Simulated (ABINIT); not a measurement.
Two runs on BN (R3m).

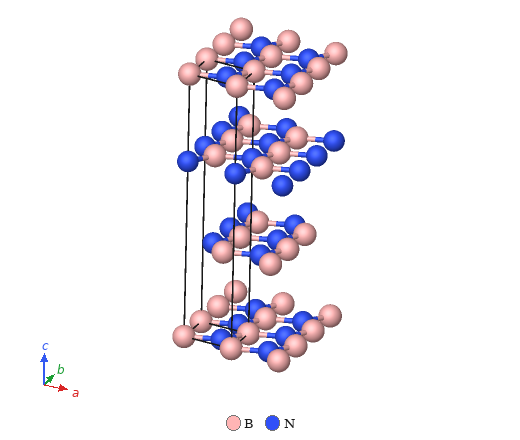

The structure (boron pink, nitrogen blue). Bonds to atoms that aren't drawn are left out. 2×3×1 conventional cells are drawn. Some periodic images of atoms are drawn too.

```xyz
2
Lattice="1.2511 0.7223 3.3729 -1.2511 0.7223 3.3729 0.0000 -1.4447 3.3729" Properties=species:S:1:pos:R:3 pbc="T T T"
B     0.0000    0.0000   10.1155
N     0.0000    0.0000    3.3672
```

The cell and positions are those that the Materials Project relaxed with its own functionals (PBE, PBE+U or r2SCAN), kept fixed. This is not the form that BN usually takes at ambient conditions.

The first (ABINIT, G0W0 on LDA, norm-conserving files, 4×4×4 mesh, 12 bands, screening to 87.1 eV, Godby-Needs plasmon pole) moved the gap on the mesh from 4.68 eV to 6.54 eV.

What gap does the second give (ABINIT, self-consistent COHSEX on LDA, norm-conserving files, 4×4×4 mesh, 12 bands, screening to 87.1 eV, static, carried to self-consistency)?

7.83 eV, that is +1.29 eV from the first. The static self-energy lacks the factor Z, and iterating it weakens the screening, so it overshoots.

A denser mesh or path gives a starting gap of 4.08 eV: the GW mesh misses a band edge, so its gaps are not the fundamental one.

The 4×4×4 mesh is coarse for this cell, which bears on the long-range parts of exchange and screening.

Wall times in the study that this comes from, which may hold more runs than are used here (ABINIT, LDA, BN, 2 atoms, cutoff 36 Ha), all on 4 MPI ranks of Arm Neoverse V2, shared host:

| run | k-mesh | bands | screening cutoff | frequencies | runs | wall time |
| --- | --- | --- | --- | --- | --- | --- |
| SCF | 10×10×10 | – | – | – | 1 | 15 s |
| states at fixed density | 4×4×4 | 16 | – | – | 1 | 2.7 s |
| screening | 4×4×4 | 12 | 3.2 Ha | plasmon pole | 1 | 2.1 s |
| G0W0 self-energy | 4×4×4 | 12 | 3.2 Ha | plasmon pole | 1 | 2.1 s |
| self-consistent COHSEX self-energy, one cycle | 4×4×4 | 12 | 3.2 Ha | – | 8 | 10 to 11 s each |
| screening, one cycle | 4×4×4 | 12 | 3.2 Ha | – | 12 | 1.5 to 2.1 s each |

Each time is that of one step. Some steps read the files of earlier runs, which need not all be listed here.

[Paths, hosts, dates, memory and timing lines, banners, echoed tables and standing remarks are left out of the program output.]

[Logs are printed without paths, hosts, clocks, repeated set-up lines and the standing remarks that a program may print on its own settings, such as how far it seeks lower states.]

[Runs of the session that timed out or met a known fault of the program may be left out.]

[Hosts, paths, dates, database ids (printed as entryN), source tags and the programs' standing remarks are cut or masked in the printed files.]

[G0W0 gaps are taken among the corrected bands and points alone; a level outside them can change the order at an edge.]

[Where the unnamed code stands beside ABINIT at settings called matched, ABINIT's density can come from a denser mesh and the files from another edition; pairs whose starting gaps differed by over 0.03 eV were left out, so agreement reads better than it is.]
